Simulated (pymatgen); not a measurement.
# Which form of AlAs?

AlAs is shown here in two structures: hexagonal P6₃mc with a = 4.002 Å and c = 6.578 Å, and cubic Pa3̄ with a = 7.023 Å; both cells were computed by DFT. Both patterns are computed, not measured: kinematic X-ray intensities for Mo Kα radiation (0.7107 Å) from 2° to 30°, with a B factor of 0.6 Å² and neutral spherical atoms. Lines under 2 % of the strongest are left out.

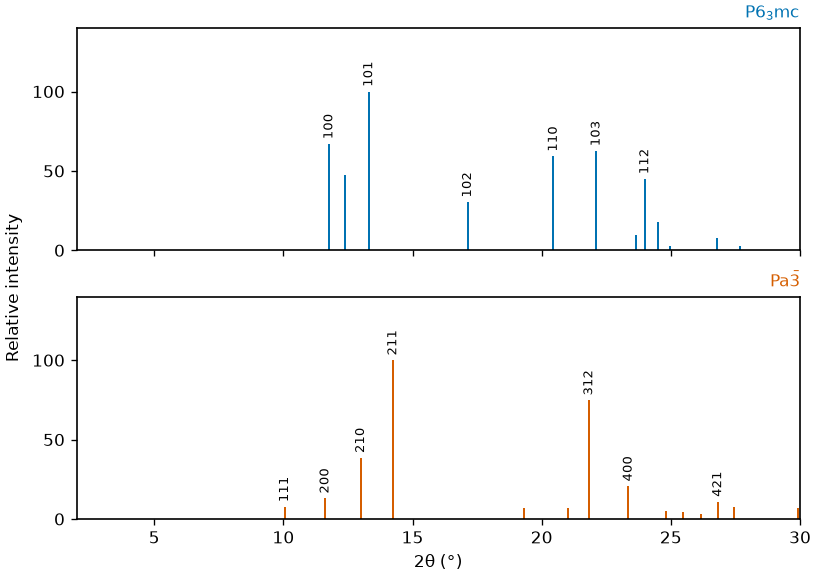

A line at 24.00° (45 %) points to P6₃mc: Pa3̄ has none within 0.6° of it. A line at 14.24° (100 %) points to Pa3̄: P6₃mc has none within 0.6° of it. The P6₃mc form takes 22.8 Å³ an atom, the Pa3̄ form 21.6 Å³. The simulation doesn't tell which of the two is stable.

Run times and hardware (pymatgen, X-ray powder pattern, AlAs): 2 runs, 1.5 s each, on 1 thread of Arm Neoverse V1, shared host.
